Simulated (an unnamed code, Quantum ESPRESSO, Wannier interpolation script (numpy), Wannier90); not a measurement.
# TiAu: anomalous Hall and Nernst conductivities from Wannier functions

Wanted: a Wannier model of TiAu with spin–orbit coupling, checked against the run, and its Hall response.

Calculated with the unnamed code; PBEsol, plane waves, spinors with spin–orbit coupling; Wannier interpolation.

## (1) The structure

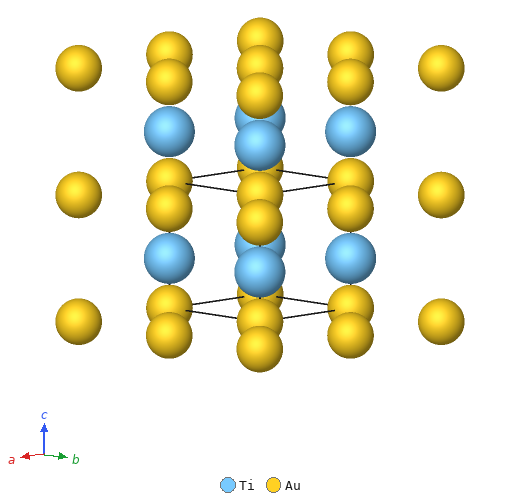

The cell as given, from a free direction (titanium blue, gold yellow). 2×2×2 cells are drawn. Some periodic images of atoms are drawn too.

The cell is taken from the Crystallography Open Database. 

## (2) SCF on spinors

Anomalous and spin Hall currents need spin–orbit coupling here, so the states are spinors from the start. The run fixes the density and the energy scale for the windows of the Wannier step. With the coupling on, the direction of the moments lowers the symmetry and decides which components may be finite. A path through the zone is solved too, as a test for the model.

Starting order: parallel moments, majority spin along (0.00, 0.00, 1.00).

Input file input.yaml:

```yaml
crystal:
  lattice:
    - [3.254, 0.0, 0.0]
    - [0.0, 3.254, 0.0]
    - [0.0, 0.0, 3.254]
  atoms:
    - { symbol: Ti, position: [0.5, 0.5, 0.5], spin: 1.0, spin_axis: [0.0, 0.0, 1.0] }
    - { symbol: Au, position: [0.0, 0.0, 0.0] }
kpoints:
  mp_grid: { grid: [7, 7, 7], shift: [0.5, 0.5, 0.5] }
  band_path:
    path:
      - [0.0, 0.0, 0.0]
      - [0.0, 0.5, 0.0]
      - [0.5, 0.5, 0.0]
      - [0.0, 0.0, 0.0]
      - [0.5, 0.5, 0.5]
      - [0.0, 0.5, 0.0]
    npoints: 15
scf:
  occupations: { method: fermi_dirac, width: 0.05 }
  n_extra_bands: 23
  max_iter: 120
hamiltonian:
  xc: pbesol
  pseudopotentials: { kind: nc_fr }
magnetization:
  noncollinear: true
  spin_orbit: true
basis:
  ecutwfc: 910.0
output:
  write_bands: true
  eigenvalues: true
checkpoint:
  write: ck
```

On the command line:

```bash
dft run input.yaml --threads 2 --pin off --max-ram 6144MiB --backend cpu --events-out ev --progress --plain --runs-dir out
```

Numbers of over 12 decimals in the logs are rounded to 6 here.

What it wrote:

```text
Warning: basis.ecutwfc = 910 eV is below the records' recommended 1142.878222 eV, and the density's cutoff is lower with it unless basis.ecutrho_ratio is high enough to keep the records' density cutoff: compare with a run at a higher cutoff
scf.n_extra_bands = 23 over 31 filled bands (N_el = 31.0): the run solves 54 bands
Engine: dft, aarch64-unknown-linux-gnu
Pseudopotentials: kind: nc_fr
Pseudopotential: Ti, nc_fr, valence charge 12, recommended cutoff 1142.878222 eV (normal), Ti.nc_fr.paw (PseudoDojo's, or run here from an input of PseudoDojo's: the run reads no file of this project's for it)
Pseudopotential: Au, nc_fr, valence charge 19, recommended cutoff 1034.032677 eV (normal), Au.nc_fr.paw (PseudoDojo's, or run here from an input of PseudoDojo's: the run reads no file of this project's for it)
Functional definition: PBEsol
  exchange = pbesol_x
  correlation = pbesol_c
Crystal: 2 atoms, lattice volume = 34.455 Å³
Basis set: ecut = 910 eV, 2109 PW (Γ)
Bands: 54, of which v1, the nominal top of the filled ones, is band 31 counted from 1 (30 counted from 0)
Symmetry: 8 space group operations + 8 with time reversal
Magnetic group: BNS 123.345 (UNI 1005), of the structure as read, at distance tolerance 3.3e-5 Å
k-points: 40 of 343 (time reversal used)
Projection manifold: j_resolved (fully-relativistic pseudo-atomic orbitals)
Non-local potential: Ti, projectors of the file, l = 0: 2, l = 1: 4, l = 2: 4
Non-local potential: Au, projectors of the file, l = 0: 2, l = 1: 4, l = 2: 4, l = 3: 2
Initial density: superposition of atomic densities (chi_scale 0.1, normalization cell, long waves kept (reshape's long-wave potential 0.00 eV rms))
Starting moments: Σ|m| = 1 μB on 1 of 2 sites
Initial wavefunctions: pseudopotential atomic-orbital guess
Functional: x = pbesol(κ = 0.804, μ = 0.123457), c = pbesol(β = 0.046)
SCF iter   1: F=—  HF=-5642.659036 eV  |F-HF|=—  |Δ(HF+E_count)|=         —  Δρ=4.96e-1  dr2=1.47e2  dr2_m=7.22e-2  ethr=3.10e-3  |M|=1.20e0 ∫|m|=1.21e0 μB  |m|>n=0.0e0 m-floor=0.0e0 τ_xc=0.0e0 mc-row=0.0e0  β_m=1.00  ⟨swp⟩=9.5  Hψ=13646  notcnv=0  defer=284
preconditioner: auto → none  [metal: Δε(μ)=0.022 eV  Ē_g=11.097 eV  σ=0.050 eV  W_gap=0.11  n_scr=6 (ndim 8)  ℏωp=24.5 eV  f_vac=0.000  D(μ)=4.96/eV (n_scr^D=80)  sad-step TF]
SCF iter   2: F=—  HF=-5633.151853 eV  |F-HF|=—  |Δ(HF+E_count)|=    9.51e0  Δρ=1.07e-1  dr2=3.60e0  dr2_m=2.22e-1  ethr=3.10e-3  |M|=5.48e-1 ∫|m|=5.58e-1 μB  |m|>n=0.0e0 m-floor=0.0e0 τ_xc=8.9e-4 mc-row=0.0e0  β_m=0.30  ⟨swp⟩=5.0  Hψ=5637  notcnv=0  defer=435
SCF iter   3: F=—  HF=-5632.396634 eV  |F-HF|=—  |Δ(HF+E_count)|=   7.55e-1  Δρ=5.35e-2  dr2=8.15e-1  dr2_m=6.88e-2  ethr=3.10e-3  |M|=6.61e-1 ∫|m|=6.65e-1 μB  |m|>n=0.0e0 m-floor=0.0e0 τ_xc=9.7e-4 mc-row=0.0e0  β_m=0.30  ⟨swp⟩=3.8  Hψ=3955  notcnv=0  defer=540
SCF iter   4: F=—  HF=-5632.225290 eV  |F-HF|=—  |Δ(HF+E_count)|=   1.71e-1  Δρ=1.62e-2  dr2=2.04e-2  dr2_m=2.07e-2  ethr=2.63e-3  |M|=7.06e-1 ∫|m|=7.11e-1 μB  |m|>n=0.0e0 m-floor=0.0e0 τ_xc=1.1e-3 mc-row=0.0e0  β_m=1.00  ⟨swp⟩=2.5  Hψ=2741  notcnv=0  defer=538
SCF iter   5: F=—  HF=-5632.231096 eV  |F-HF|=—  |Δ(HF+E_count)|=   5.81e-3  Δρ=3.97e-3  dr2=1.89e-3  dr2_m=9.87e-4  ethr=6.57e-5  |M|=6.89e-1 ∫|m|=6.94e-1 μB  |m|>n=0.0e0 m-floor=0.0e0 τ_xc=1.3e-3 mc-row=0.0e0  β_m=0.30  ⟨swp⟩=2.5  Hψ=3556  notcnv=0  defer=526
SCF iter   6: F=—  HF=-5632.231124 eV  |F-HF|=—  |Δ(HF+E_count)|=   2.83e-5  Δρ=2.43e-3  dr2=1.68e-3  dr2_m=4.84e-4  ethr=6.08e-6  |M|=6.89e-1 ∫|m|=6.94e-1 μB  |m|>n=0.0e0 m-floor=0.0e0 τ_xc=1.5e-3 mc-row=0.0e0  β_m=0.30  ⟨swp⟩=2.4  Hψ=2653  notcnv=0  defer=526
Mixer restart at iter 6: flushing history
spin-set hold released at iteration 6 (site moments contracting): the magnetisation degrees of freedom join the quasi-Newton model from the next iteration; the mixer history was flushed
SCF iter   7: F=—  HF=-5632.231028 eV  |F-HF|=—  |Δ(HF+E_count)|=   9.62e-5  Δρ=2.06e-3  dr2=6.61e-4  dr2_m=3.46e-4  ethr=5.43e-6  |M|=6.88e-1 ∫|m|=6.93e-1 μB  |m|>n=0.0e0 m-floor=0.0e0 τ_xc=1.7e-3 mc-row=0.0e0  β_m=0.28  ⟨swp⟩=2.5  Hψ=2756  notcnv=0  defer=526
SCF iter   8: F=—  HF=-5632.230990 eV  |F-HF|=—  |Δ(HF+E_count)|=   3.81e-5  Δρ=1.71e-3  dr2=4.95e-5  dr2_m=2.40e-4  ethr=2.13e-6  |M|=6.87e-1 ∫|m|=6.92e-1 μB  |m|>n=0.0e0 m-floor=0.0e0 τ_xc=1.8e-3 mc-row=0.0e0  β_m=0.27  ⟨swp⟩=2.3  Hψ=2154  notcnv=0  defer=526
SCF iter   9: F=—  HF=-5632.231204 eV  |F-HF|=—  |Δ(HF+E_count)|=   2.13e-4  Δρ=1.02e-3  dr2=1.13e-5  dr2_m=8.61e-5  ethr=1.60e-7  |M|=6.86e-1 ∫|m|=6.91e-1 μB  |m|>n=0.0e0 m-floor=0.0e0 τ_xc=2.1e-3 mc-row=0.0e0  β_m=0.46  ⟨swp⟩=2.2  Hψ=3127  notcnv=0  defer=526
SCF iter  10: F=—  HF=-5632.231258 eV  |F-HF|=—  |Δ(HF+E_count)|=   5.49e-5  Δρ=1.29e-4  dr2=3.33e-7  dr2_m=1.68e-6  ethr=3.66e-8  |M|=6.84e-1 ∫|m|=6.88e-1 μB  |m|>n=0.0e0 m-floor=0.0e0 τ_xc=2.5e-3 mc-row=0.0e0  β_m=0.51  ⟨swp⟩=2.4  Hψ=2855  notcnv=0  defer=526
SCF iter  11: F=—  HF=-5632.231260 eV  |F-HF|=—  |Δ(HF+E_count)|=   1.24e-6  Δρ=2.30e-5  dr2=3.83e-8  dr2_m=9.72e-8  ethr=3.23e-10  |M|=6.83e-1 ∫|m|=6.88e-1 μB  |m|>n=0.0e0 m-floor=0.0e0 τ_xc=2.6e-3 mc-row=0.0e0  β_m=0.75  ⟨swp⟩=19.9  Hψ=16202  notcnv=0
SCF iter  12: F=—  HF=-5632.231260 eV  |F-HF|=—  |Δ(HF+E_count)|=   1.37e-7  Δρ=9.43e-6  dr2=4.43e-9  dr2_m=1.39e-8  ethr=1.23e-10  |M|=6.83e-1 ∫|m|=6.87e-1 μB  |m|>n=0.0e0 m-floor=0.0e0 τ_xc=2.6e-3 mc-row=0.0e0  β_m=0.88  ⟨swp⟩=3.0  Hψ=4572  notcnv=0
SCF iter  13: F=—  HF=-5632.231260 eV  |F-HF|=—  |Δ(HF+E_count)|=   2.36e-8  Δρ=5.87e-6  dr2=2.40e-10  dr2_m=2.92e-9  ethr=1.43e-11  |M|=6.83e-1 ∫|m|=6.87e-1 μB  |m|>n=0.0e0 m-floor=0.0e0 τ_xc=2.6e-3 mc-row=0.0e0  β_m=0.94  ⟨swp⟩=3.2  Hψ=4792  notcnv=0
SCF iter  14: F=—  HF=-5632.231260 eV  |F-HF|=—  |Δ(HF+E_count)|=   4.83e-9  Δρ=2.47e-6  dr2=1.81e-10  dr2_m=5.08e-10  ethr=1.00e-12  |M|=6.83e-1 ∫|m|=6.87e-1 μB  |m|>n=0.0e0 m-floor=0.0e0 τ_xc=2.6e-3 mc-row=0.0e0  β_m=0.97  ⟨swp⟩=4.6  Hψ=5963  notcnv=0
SCF iter  15: F=-5632.231260 eV  HF=-5632.231260 eV  |F-HF|=1.36e-10  |Δ(HF+E_count)|=  6.71e-10  Δρ=1.10e-6  dr2=2.42e-10  dr2_m=5.72e-11  ethr=1.00e-12  |M|=6.83e-1 ∫|m|=6.87e-1 μB  |m|>n=0.0e0 m-floor=0.0e0 τ_xc=2.6e-3 mc-row=0.0e0  ⟨swp⟩=3.1  Hψ=4637  notcnv=0
SCF 1 converged in 15 iterations: F = -5632.231260 eV  dr2 = 2.42e-10
NSCF: frozen V_eff on 76 k-points
SCF converged after 15 iterations
Magnetization: |M| = 0.6829 μB,  M = (-0.0000, -0.0000, +0.6829) μB
Absolute magnetization: 0.6872 μB (∫|m|)
  site 0: m = (+0.0000, +0.0000, +0.4999) μB, |m| = 0.4999 μB  (R = 1.16 Å)
  site 1: m = (+0.0000, +0.0000, +0.0507) μB, |m| = 0.0507 μB  (R = 1.16 Å)
Free energy (F): -5632.231260 eV
Harris-Foulkes:  -5632.231260 eV  (|F-HF|=1.36e-10)
Internal energy: -5632.210572 eV  (E = F + TS)
E sigma→0 (E₀):  -5632.220916 eV
Entropy (-TS):   -0.020688 eV (-10.344 meV/atom)
Fermi energy:    17.235890 eV
--- Per-component energies (eV) ---
  E_band       = -408.511267
  E_kinetic    = 1790.028677
  E_local      = -3689.214500  (includes V_loc(G=0)·N_el)
  E_nonlocal   = 72.272563
  E_hartree    = 1093.854500
  E_xc         = -919.738474
  E_vxc        = -769.307136  (∫ρ·V_xc dr)
  E_ewald      = -3979.413339
  E_smearing   = -0.020688  (= −TS)
  E_closure    = -0.000000  (closes the sum)
  Σ components = -5632.231260   (vs F -5632.231260, Δ=0.00e0)
--- Band table (eV; the first three rows and the last of 40) ---
  k-point 0: bands = [... 27 lower, 13.4865, 17.2280, 17.2396, 17.8414, 17.8492, 18.5331, 18.8260, 18.9243, ... 19 higher]
  k-point 1: bands = [... 27 lower, 13.4271, 16.9418, 17.2272, 17.5630, 17.7123, 17.9576, 18.2259, 18.2769, ... 19 higher]
  k-point 2: bands = [... 27 lower, 13.4142, 16.2684, 16.4816, 16.5712, 17.1830, 17.5595, 17.7408, 17.8596, ... 19 higher]
  k-point 39: bands = [... 27 lower, 14.8736, 15.4170, 15.5140, 15.5911, 15.6565, 19.1321, 19.1341, 19.5503, ... 19 higher]
```

It took 74 s on 2 threads of Arm Neoverse V1, shared host; peak memory 0.64 GiB.

Reading the cycles: dr2 is the Hartree energy of the density residual (eV), the measure of convergence; HF is the Harris–Foulkes estimate of the energy, which meets the free energy F at convergence.

This step gave:

```yaml
fermi_energy: 17.24 eV
magnetization: 0.6829 μB
```

Spin moment about the atom, smooth weight 0.5 Å wide by atom:

| atom | x (μB) | y (μB) | z (μB) | size |
| --- | --- | --- | --- | --- |
| Ti1 | 0.000 | 0.000 | 0.451 | 0.451 |
| Au2 | 0.000 | 0.000 | 0.058 | 0.058 |

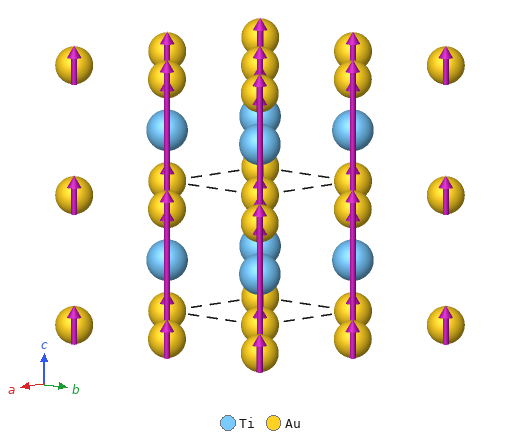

Spin moment about the atom, smooth weight 0.5 Å wide as arrows, the longest 0.451 μB. Each arrow also spans its atom, so small moments look longer than they are. 2×2×2 cells are drawn. Some periodic images of atoms are drawn too.

The run ends ferromagnetic, in the typed pattern.

The cutoff lies under the one recommended for these potentials, to save time; total energies need not be converged at it.

## (3) Overlaps and projections

The dense sums are done on a tight-binding model made from this coarse mesh. The frozen window covers the Fermi energy, where the model has to be best; the outer window reaches high to give the trial orbitals states to project on.

Trial orbitals: Ti 4s, Ti 4p, Ti 3d, Au 6s, Au 6p and Au 5d (36 spinor functions). The windows are counted from the Fermi energy of the run before: outer to 37.3 eV above it, frozen to 3.0 eV.

input.yaml, the sections that differ from step 2:

```yaml
kpoints:
  mp_grid: { grid: [7, 7, 7], shift: [0.5, 0.5, 0.5] }
checkpoint:
  read: ck
  post_process_only: true
output:
  wannier:
    kmesh: [4, 4, 4]
    projections:
      - { species: Ti, l: s, shell: 4 }
      - { species: Ti, l: p, shell: 4 }
      - { species: Ti, l: d, shell: 3 }
      - { species: Au, l: s, shell: 6 }
      - { species: Au, l: p, shell: 6 }
      - { species: Au, l: d, shell: 5 }
    seedname: w
    disentanglement:
      window: [8.32, 54.53]
      frozen_window: [8.32, 20.24]
      conv_tol: 1.0e-07
      mix: 1.0
    minimise: true
    conv_tol: 1.0e-05
    max_iter: 1500
    write_tb: true
    ahc: { kmesh: [16, 16, 16], sigma_tolerance_s_per_cm: 10.0 }
# crystal, scf, hamiltonian, magnetization, basis: as in step 2
```

What it wrote:

```text
[...]
Ti: the file doesn't list 4p, so it is added from the neutral free atom
Au: the file doesn't list 6p, so it is added from the neutral free atom
[...]
Crystal: 2 atoms, lattice volume = 34.455 Å³
Basis set: ecut = 910 eV, 2109 PW (Γ)
Bands: 54, of which v1, the nominal top of the filled ones, is band 31 counted from 1 (30 counted from 0)
Symmetry: 8 space group operations + 8 with time reversal
[...]
k-points: 40 of 343 (time reversal used)
Projection manifold: j_resolved (fully-relativistic pseudo-atomic orbitals)
[...]
Stability of the state it starts from, as read at its close in the noncollinear treatment: not read negative (Ritz values of 1 − χ₀K, real part plus size of imaginary part, from 0.44 to 0.63, by its mixing steps under the symmetry group of the SCF that read it)
Starting moments: Σ|m| = 1 μB on 1 of 2 sites; this step starts from the density that it was given
[...]
NSCF: frozen V_eff on 40 k-points
SCF 1: post-processed at a frozen density
[...]
WARN: eigensolver did not converge (k=0): 2 band(s) unlocked after 20 sweeps at ethr=3.30e-12 eV (storage-precision floor; scheduled 1.00e-12 eV) (lowest unlocked band 52, counted from 0; max residual 2.56e-5 eV among the unlocked bands, 2.56e-5 eV over every band; other slots of this pass that fall short are told together in one closing line; warning suppressed until the next SCF loop or pass starts)
WARN: eigensolver did not converge in 18 slots of this pass, the one above among them; of largest residual over every band (k=19): 2 band(s) unlocked (lowest unlocked band 52, counted from 0; max residual 1.13e0 eV among the unlocked bands, 1.13e0 eV over every band); of lowest unlocked band (k=11): band 50
the Wannier pass solved 20 of the 64 points of its mesh, and has the states at the others by symmetry: states obtained by the crystal's operations at points that were solved too leave a residual of 6.58e-13 eV (read by the count's bands and the next), within 1.11e-5 eV
[...]
post-processed at a frozen density (a non-self-consistent diagonalisation pass)
Frozen density: held to its close (this run's Kohn–Sham map moves it by 1.001 times the closing residual that it is held to, a close tighter than 2.5e-8 e/Å³ being held as that figure; up to 4 times is held)
Magnetization: |M| = 0.6829 μB,  M = (+0.0000, +0.0000, +0.6829) μB
Absolute magnetization: 0.6872 μB (∫|m|)
  site 0: m = (+0.0000, -0.0000, +0.4999) μB, |m| = 0.4999 μB  (R = 1.16 Å)
  site 1: m = (+0.0000, -0.0000, +0.0507) μB, |m| = 0.0507 μB  (R = 1.16 Å)
Free energy (F): -5632.231260 eV
[...]
Internal energy: -5632.210572 eV  (E = F + TS)
E sigma→0 (E₀):  -5632.220916 eV
Entropy (-TS):   -0.020688 eV (-10.344 meV/atom)
Fermi energy:    17.235890 eV
[...]
--- Band table (eV; the first three rows and the last of 40) ---
  k-point 0: bands = [... 27 lower, 13.4865, 17.2280, 17.2396, 17.8414, 17.8492, 18.5331, 18.8260, 18.9243, ... 19 higher]
  k-point 1: bands = [... 27 lower, 13.4271, 16.9418, 17.2272, 17.5630, 17.7123, 17.9576, 18.2259, 18.2769, ... 19 higher]
  k-point 2: bands = [... 27 lower, 13.4142, 16.2684, 16.4816, 16.5712, 17.1830, 17.5595, 17.7408, 17.8596, ... 19 higher]
  k-point 39: bands = [... 27 lower, 14.8736, 15.4170, 15.5140, 15.5911, 15.6565, 19.1321, 19.1341, 19.5503, ... 19 higher]
Wannier search: line search 1 of at most 1500: gauge-dependent spread (as the search counts it) 17.5322725 Å², largest recent change 6.5e0 Å² and fall left 6.9e-2 Å² against conv_tol 1.0e-5 Å², 0 stops escaped
WARN: <dir> 360 periodic images of 216 elements of H(R) lie 4.88e-4 to 1.95e-3 Å beyond their element's nearest image, near the 9.77e-4 Å window within which an element is shared among its images; whether they share it moves the interpolated H(k) by 3.1e-3 eV (Frobenius norm, root mean square over the Brillouin zone); at the model's own mesh points H(k) does not change
```

Elapsed: 4.8 min, on 2 threads; peak memory 0.95 GiB.

Read from the output:

| Quantity | Value |
| --- | --- |
| gauge-invariant spread | 27.98 Å² |
| total spread | 34.04 Å² |
| line searches of the spread | 33 |
| subspace iterations | 45 |
| mean miss of frozen states between mesh points | 0.004249 eV |

w.ahc.toml

```text
mesh = [16, 16, 16]
sigma_tolerance_s_per_cm = 10.0
# the errors of sigma are of its sum over the zone: they say nothing of the Wannier model that is summed
dis_n_iter = 45
dis_converged = true
minimise_n_iter = 33
minimise_converged = true
minimise_end = "settled"
b_vectors_match_mmn = true
fermi_source = "both-meshes"

[[fermi]]
fermi_ev = 17.2409
sigma_source = "wannier-interpolation"
sigma_s_per_cm = [1.8764, -1.4205, -882.3025]

[fermi.scan]
fermi_ev = 17.2409
bz_sum = "stratified"
sigma_s_per_cm = [1.8764, -1.4205, -882.3025]
sigma_error_s_per_cm = [3.5979, 3.6657, 6.1618]
stratified_sigma_s_per_cm = [1.8764, -1.4205, -882.3025]
stratified_standard_error_s_per_cm = [3.5979, 3.6657, 6.1618]
near_crossing_error_s_per_cm = 9.1460
filled_states_min_max = [12, 16]
cells_refined = 944

[fermi.scan.terms_ang2]
omega_bar = [-0.0000, -0.0000, -0.0000]
d_a = [-0.0004, 0.0003, -0.0055]
d_d = [-0.0021, 0.0017, 1.2544]
```

The run warns that some states missed the solver's threshold; the test on the path below shows whether that reached the model.

(Part 1 of 3 ends here.)

[Logs and program files are shortened in this print: banners, set-up blocks, solver, clock and traceback lines can be left out without a mark of their own.]

[Logs are printed without paths, hosts, clocks, repeated set-up lines and the standing remarks that a program may print on its own settings, such as how far it seeks lower states.]

[Hosts, paths, dates, database ids (printed as entryN), source tags and the programs' standing remarks are cut or masked in the printed files.]

[Where a cell is said to come from a database of computed structures, the database is the Materials Project.]

[Lattice constants of own cells that a recipe calls measured were typed without a cited source.]

[This study's Quantum ESPRESSO runs used version 7.5.]
